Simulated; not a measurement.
# AlN (F-43m): B_N, q = −1, part 2 of 2

One charge state (−1) of a substitutional impurity in AlN (F-43m), run in a cell of 54 host atoms with 1 N taken out and 1 B put in.

Plane-wave PAW DFT, r2SCAN; relaxation and single points of a defect supercell at fixed charge in a uniform background.

So far: Starting point; Geometry, r2SCAN.

## (2) Geometry, r2SCAN (continued)

Level of this step: plane-wave PAW DFT, r2SCAN; relaxation of all atoms of a defect supercell at fixed charge in a uniform background; PAW set soft_1.

The steps of the relaxation:

```
step  energy less that of the first step (eV)  largest force component (eV/Å)
   1                                   0.0000                          1.8618
   2                                  -1.2876                          0.9720
   3                                  -1.6969                          0.4510
   4                                  -1.4046                          1.2513
   5                                  -1.7334                          0.0910
   6                                  -1.7370                          0.0430
   7                                  -1.7377                          0.0315
   8                                  -1.7384                          0.0242
   9                                  -1.7388                          0.0140
```

Relaxation step 4 was tried and not accepted.

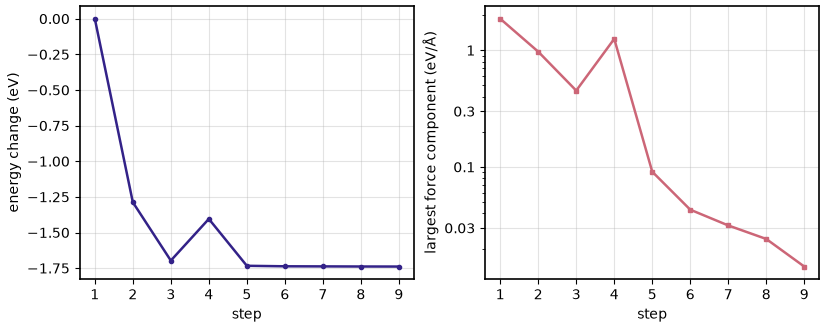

Energy and largest force along the relaxation.

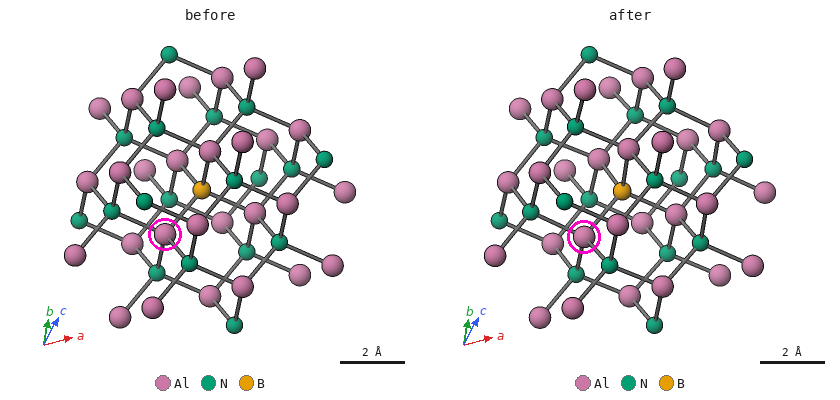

Before and after: the atoms that start within 5 Å of the centre. Al27, which moves most, is ringed if it is among them.

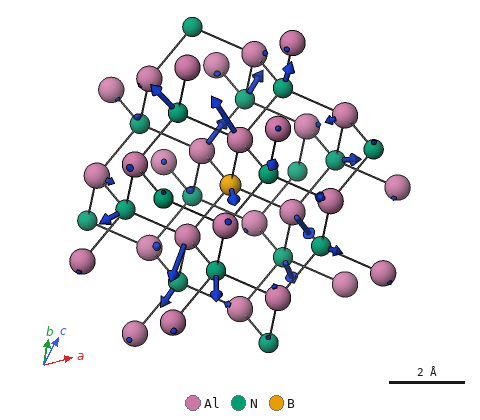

Displacements in the relaxation from the typed sites near the centre, exaggerated, the mean shift taken out; the longest in the cell stands for 0.10 Å.

The atoms that moved most (Å, from the sites as typed, ahead of the random displacement, the mean shift of all atoms taken out):

```
atom      dx      dy      dz  length
Al27  -0.068  -0.020  -0.068   0.098
Al29   0.082  -0.008  -0.053   0.098
Al45  -0.049  -0.013   0.081   0.096
 N12   0.057  -0.015  -0.048   0.076
 N22  -0.052   0.011  -0.051   0.074
Al33   0.043   0.036   0.048   0.074
 N44  -0.046  -0.016   0.054   0.073
 N34   0.040   0.025   0.040   0.062
```

The largest force component ends at 0.0140 eV/Å, within the tolerance of 0.02 eV/Å. The energy fell by 1.74 eV, counted from the randomly displaced start.

Neighbours of B28 at the end:

```
atom  distance (Å)
Al27         1.950
Al29         1.954
Al45         1.956
Al33         1.979
 N24         3.079
 N40         3.080
 N22         3.110
 N10         3.121
 N26         3.126
 N16         3.138
 N32         3.144
 N30         3.147
 N46         3.149
 N12         3.160
 N44         3.166
```

## (3) Single point

The relaxed structure is kept and the sampling changed to a 2×2×2 shifted mesh. This run also reports how far each state near the gap is spread, and the spin density at the nuclei.

The sampling is now a 2×2×2 shifted mesh.

File qm1_M1.point/input.yaml:

```yaml
crystal:
  checkpoint: "../qm1_M1.relax.run"
  host: checkpoint
total_charge: -1
basis:
  ecutwfc: 500
  xc_grid: 2
hamiltonian:
  xc: r2scan
  pseudopotentials: { kind: paw, paw: { folder: soft_1 } }
kpoints:
  mp_grid: { grid: [2, 2, 2], shift: [0.5, 0.5, 0.5] }
magnetization:
  spin_polarized: true
  initial_magnetization: 1
  spin_locking: { lock_magnetization: hard }
scf:
  occupations: { method: fermi_dirac, width: 0.01 }
  max_iter: 80
output:
  forces: true
  eigenvalues: true
  charged_corrections:
    epsilon: 4.64
    static_epsilon: 8.51
    defect_position: [0.416667, 0.416667, 0.416667]
  eigenstates: { localisation: true }
  populations: true
  efg: {}
checkpoint:
  read: "../qm1_M1.relax.run"
  write: "../qm1_M1.point.run"
  compress: false
  write_wavefunctions: false
  write_every: 100000
```

Started as:

```console
$ dft run input.yaml --threads 4 --pin off --max-ram 7536MiB --backend cpu --events-out ev --progress --plain --runs-dir out
```

Numbers of over 12 decimals in the logs are rounded to 6 here.

Log:

```text
[...]
crystal.checkpoint: the structure is that of <dir>, a `relax` run, at its step 9: its result, under r2scan at a charge of -1 e; 54 atoms read, 0 with a starting moment; crystal.structure_sha256 for this input is
[...]
Crystal: 54 atoms, lattice volume = 563.102 Å³
Basis set: ecut = 500 eV, 14331 PW (Γ), exchange–correlation on 144×144×144 points (8 copies of the dense FFT grid, shifted against one another)
Bands: 162, of which v1, the nominal top of the filled ones, is band 108 counted from 1 (107 counted from 0)
Symmetry: 1 space group operations
[...]
k-points: 4 of 8 (time reversal used)
[...]
Stability of the state it starts from, as read at its close in the collinear treatment: not read, because the mixer in use, unlike msr1, does not test its closes by its own steps (another_mixer); its run was given moments
Starting moments: Σ|m| = 1 μB on 54 of 54 sites; this step starts from the density that it was given
[...]
SCF iter  11: F=-24823.074737 eV  HF=-24823.074737 eV  |F-HF|=2.53e-9  |Δ(HF+E_count)|=   1.93e-8  Δρ=1.10e-6 (↑1.03e-6 ↓1.10e-6)  dr2=1.62e-8  dr2_τ=1.82e-10  dr2_m=5.19e-10  M=1.000 μB ∫|m|=1.197 μB  ethr=4.65e-11  ⟨swp⟩=14.9  Hψ=7322  notcnv=0
SCF 1 converged in 11 iterations: F = -24823.074737 eV  dr2 = 1.62e-8
[...]
this state was not tested for a lower state beside it, because the mixer in use, unlike msr1, does not test its closes by its own steps (another_mixer; see scf.mixing.algorithm and scf.lower_state_search)
SCF converged after 11 iterations
Magnetization: 1.0000 μB (108.0000 up, 107.0000 down)
Absolute magnetization: 1.2010 μB (∫|ρ↑−ρ↓|, with the PAW one-centre terms)
[...]
Per-site moments (μB) at R_I (Å): [(-1.674741704757509e-5, 0.780161), (6.107072200711966e-5, 0.778601), (0.00214272, 0.769608), [... 51 left out ...]
Free energy (F): -24823.074737 eV
[...]
Internal energy: -24823.074737 eV  (E = F + TS)
E sigma→0 (E₀):  -24823.074737 eV
Fermi energy:    9.242544 (↑ 9.858074, ↓ 9.242544) eV
[...]
--- Forces (eV/Å), atoms counted from 1 ---
  atom   1  Al     0.04647385     0.04626186     0.04620843
  atom   2  N     -0.01954417    -0.04490792    -0.01816532
  [... 13 atoms left out ...]
  atom  16  N     -0.02985407    -0.03607643    -0.03445404
  [... 7 atoms left out ...]
  atom  24  N     -0.00376374    -0.08428560    -0.01858434
  [... 2 atoms left out ...]
  atom  27  Al    -0.11141909     0.17966080    -0.10942377
  atom  28  B      0.10487447    -0.14471173     0.11686625
  atom  29  Al     0.01320699     0.02967385    -0.12060123
  atom  30  N     -0.11308495    -0.07574938    -0.00791246
  [... 1 atom left out ...]
  atom  32  N     -0.04533528    -0.04081111    -0.02391492
  atom  33  Al     0.06137714     0.06645811     0.03902145
  [... 6 atoms left out ...]
  atom  40  N     -0.01845093    -0.08020034     0.00248594
  [... 4 atoms left out ...]
  atom  45  Al    -0.12939219     0.03458978    -0.00151823
  [... 9 atoms left out ...]
  max |Σ_I F_I| component: 7.86e-3 eV/Å
--- PAW observables at the nuclei: V_zz in 10²¹ V/m², potentials from the cell's mean, atoms counted from 1 ---
  [... 30 lines on atoms farther from the defect left out ...]
  atom  16  N  V_zz =    -0.468203   η = 0.7981   by run symmetry: allowed
            electrostatic potential = -516.594053 V   contact ρ = 1411.177132 e/Å³   contact ρ_s (e/Å³): all electrons +0.172225, valence +0.213398
  [... 14 lines on atoms farther from the defect left out ...]
  atom  24  N  V_zz =    -0.606412   η = 0.7342   by run symmetry: allowed
[...]
atom  27  Al V_zz =    -2.745124   η = 0.1728   by run symmetry: allowed
[...]
atom  28  B  V_zz =    +2.598398   η = 0.0132   by run symmetry: allowed
[...]
atom  29  Al V_zz =    -2.275380   η = 0.4861   by run symmetry: allowed
[...]
atom  30  N  V_zz =    -1.075549   η = 0.4095   by run symmetry: allowed
[...]
atom  32  N  V_zz =    -0.515497   η = 0.7237   by run symmetry: allowed
[...]
atom  33  Al V_zz =    -1.198111   η = 0.7916   by run symmetry: allowed
[...]
atom  40  N  V_zz =    -0.546430   η = 0.8000   by run symmetry: allowed
[...]
atom  45  Al V_zz =    -2.145167   η = 0.5444   by run symmetry: allowed
[...]
--- Charged-cell corrections in eV (Makov–Payne, q = -1.000 e, ε = 4.640 of the electrons, 8.510 with the ions) ---
[...]
E_corr1          = +0.542727  (monopole, q²α_M/2εL)
  F Makov-Payne    = n/a  (the rows are of the electrons' constant alone; dft place-levels tells what screens the charge)
[...]
--- Band table (eV; the first three rows and the last of 8) ---
[...]
[... further k-points left out ...]
--- Löwdin populations: 54 sites ---
  site symbol       q [e]    m [muB]
     0     Al      1.8965    -0.0001
     1      N      6.0570     0.0001
  [... 13 atoms left out ...]
    15      N      6.0459     0.0391
  [... 7 atoms left out ...]
    23      N      6.0450     0.0410
  [... 2 atoms left out ...]
    26     Al      2.0097     0.0075
    27      B      4.2303     0.6480
    28     Al      2.0026     0.0252
    29      N      6.0569     0.0172
  [... 1 atom left out ...]
    31      N      6.0469     0.0369
    32     Al      1.9886     0.0605
  [... 6 atoms left out ...]
    39      N      6.0440     0.0428
  [... 4 atoms left out ...]
    44     Al      2.0006     0.0297
  [... 9 atoms left out ...]
  spilling = 0.008083 (of n_electrons = 215.000000)
```

Elapsed: 2 min, on 4 threads of Arm Neoverse V1, shared host; peak memory 2.9 GiB.

The column dr2 measures how far the density is from self-consistency, as an energy; F and HF (Harris–Foulkes) agree once it is small.

Under r2SCAN at a 2×2×2 shifted mesh the largest force component on this structure is 0.18 eV/Å, so it isn't at rest in these settings.

From eigenstates.tsv, first k-point; energies on the run's zero. The participation number counts the atoms that a state is spread over, of 54; bands count from 0.

```
spin  band  energy (eV)  occupation  participation  largest share on  share
down   101        6.336        1.00           24.1               N54   0.09
down   102        6.357        1.00           22.5               N54   0.09
down   103        6.508        1.00           26.8               N48   0.07
down   104        6.512        1.00           27.8               N14   0.06
down   105        8.701        1.00            4.8               B28   0.42
down   106        8.895        1.00            4.8               B28   0.41
down   107       10.000        0.00            4.9               B28   0.42
down   108       11.703        0.00           48.6              Al27   0.03
down   109       11.738        0.00           50.1               Al7   0.03
down   110       11.802        0.00           49.5              Al21   0.03
down   111       12.196        0.00           49.8               N50   0.03
  up   102        6.334        1.00           25.3               N54   0.09
  up   103        6.494        1.00           25.8               N48   0.07
  up   104        6.503        1.00           27.5               N14   0.06
  up   105        8.166        1.00            5.0               B28   0.42
  up   106        8.588        1.00            4.8               B28   0.42
  up   107        8.732        1.00            4.8               B28   0.42
  up   108       11.696        0.00           48.7              Al25   0.03
  up   109       11.744        0.00           50.0               Al7   0.03
  up   110       11.763        0.00           50.1              Al21   0.03
  up   111       12.177        0.00           49.7               N14   0.03
  up   112       12.539        0.00           50.3               Al5   0.03
```

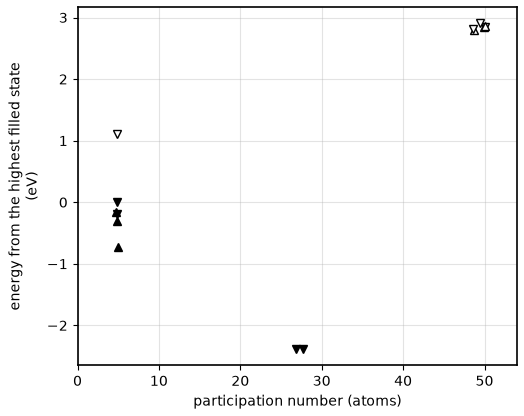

States next to the filling edge at the first k-point: energy against spread. Filled marks are occupied, open marks empty; triangles up and down are the spins.

Under r2SCAN at the first k-point of a 2×2×2 shifted mesh, the highest filled state is spin down, spread over 5 of 54 atoms, and the lowest empty one, 1.11 eV above it, is spin down, spread over 5 of 54 atoms.

Valence electrons by atom (Löwdin), nearest atoms first, with the excess over far atoms of the same element, which can also hold differences between inequivalent host sites (the log counts sites from 0):

```
atom  distance from the centre (Å)  electrons  excess
 B28                          0.07      4.230       -
Al33                          1.92      1.989   0.090
Al29                          1.96      2.003   0.104
Al45                          1.96      2.001   0.102
Al27                          1.99      2.010   0.111
 N16                          3.09      6.046  -0.009
 N32                          3.10      6.047  -0.008
 N24                          3.12      6.045  -0.010
```

The largest moments in the atoms' spheres: B28 0.27, N40 0.03, N24 0.03, N16 0.03, N32 0.03, Al33 0.02 μB.

Contact couplings A = (2/3) μ0 ge μB gN μN ρs / (2S h), for each element's most abundant magnetic isotope:

```
atom  isotope  distance from the centre (Å)  contact spin density (e/Å³)  A (MHz)
Al33     27Al                          1.92                        0.887    153.3
Al45     27Al                          1.96                        0.405     70.0
Al29     27Al                          1.96                        0.335     57.8
 B28      11B                          0.07                       0.0944     20.1
 Al3     27Al                          4.75                       0.0756     13.1
Al19     27Al                          4.75                       0.0694     12.0
Al27     27Al                          1.99                       0.0543      9.4
 N40      14N                          3.12                        0.190      9.1
 N24      14N                          3.12                        0.178      8.5
 N16      14N                          3.09                        0.172      8.2
```

From the caveats of place-levels on the r2SCAN run of this state at a 2×2×2 shifted mesh, each cut to its opening words:

- charge −1 (1 μB): its alignment with the host at atomic sites is doubtful: the mean over the far sites moves by +0.2109 eV from their farther parts to their nearer, more than [...]
- charge −1 (1 μB): flagged: stability check not made

## (4) What came out

* charge: −1
* total moment: 1.00 μB, locked in the input
* energy gained in the first finished relaxation of this state as set up: 1.74 eV, from the randomly displaced start
* largest displacement from the ideal sites: 0.10 Å
* neighbours of B28: Al 1.95, Al 1.95, Al 1.96, Al 1.98, N 3.08, N 3.08, N 3.11, N 3.12, N 3.13, N 3.14 Å
* correction by place-levels, image charge and alignment (r2SCAN): 0.28 eV
* move of B28 off its site: 0.06 Å
* highest filled state at the first k-point: spin down, spread over 5 of 54 atoms
* lowest empty state at the first k-point: 1.11 eV above it, spin down, spread over 5 of 54 atoms

What this shows: At charge −1 the cell relaxes by 1.74 eV from its start (a figure that depends in part on that start) in its first finished relaxation; after the last one (r2SCAN) atoms stand up to 0.10 Å from the ideal sites; at the first k-point the highest filled state is spread over 5 of 54 atoms and the lowest empty one lies 1.11 eV above it. place-levels (r2SCAN) holds charge −1 at 1 μB, and puts (0/−1) at 2.49 eV and (−1/−2) at 3.52 eV above the valence top, with a gap of 3.92 eV. The energy fell by 1.739 eV from the randomly displaced start; against the sites as typed, Al27 ends farthest off, by 0.10 Å, once the mean shift is taken out. Against a neutral run at the same places, place-levels reads the difference in charge as narrow (1.16 Å where it is widest against the cell, wide from 1.31 Å); the carrier so read can be that of either run. What this leaves open: r2SCAN makes the gap too small and tends to spread out bound carriers; force components of up to 0.18 eV/Å remain in a run at the final settings.

[Logs are printed without paths, hosts, clocks, repeated set-up lines and the standing remarks that a program may print on its own settings, such as how far it seeks lower states.]

[Hosts, paths, dates, database ids (printed as entryN), source tags and the programs' standing remarks are cut or masked in the printed files.]

[A defect's name tells the site on which it was built; relaxed atoms can leave that site.]

[For some hosts the program warned that the k-mesh of the response run may be too coarse for force constants and the static dielectric constant; such warnings are not shown here.]
